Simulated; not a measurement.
# ²⁵Mg MAS NMR of MgSe at two fields

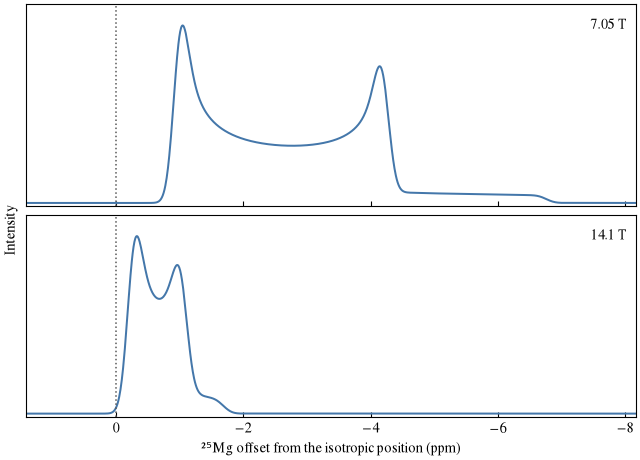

MgSe, hexagonal, space group P6₃mc (No. 186). The field gradients at the nuclei come from a PBE calculation by the program. ²⁵Mg has spin 5/2. Drawn is its central transition under fast spinning, to second order in the quadrupolar coupling, with 0.25 ppm of broadening; dotted lines mark the isotropic shift.

```
site         neighbours  atoms in the computed cell  C_Q (MHz)     η
  Mg  four Se at 2.57 Å                           2       0.39  0.00
```

The steps and horns of the line aren't separate sites; they belong to crystallites turned differently against the field. The second-order effect pulls the line to the right of its isotropic position, the centre of gravity of Mg by 2.7 ppm at 7.05 T and by 0.7 ppm at 14.1 T. In ppm it falls with the square of the field, so the line also narrows by the same factor, 4.0. This is not the usual form of MgSe, which has the space group Fm3̄m.

Run time: 3.7 s on 2 threads of Arm Neoverse V2, shared host (SCF and fields at the nuclei, PBE, MgSe, 4 atoms, k-mesh 7×7×4, cutoff 420 eV).
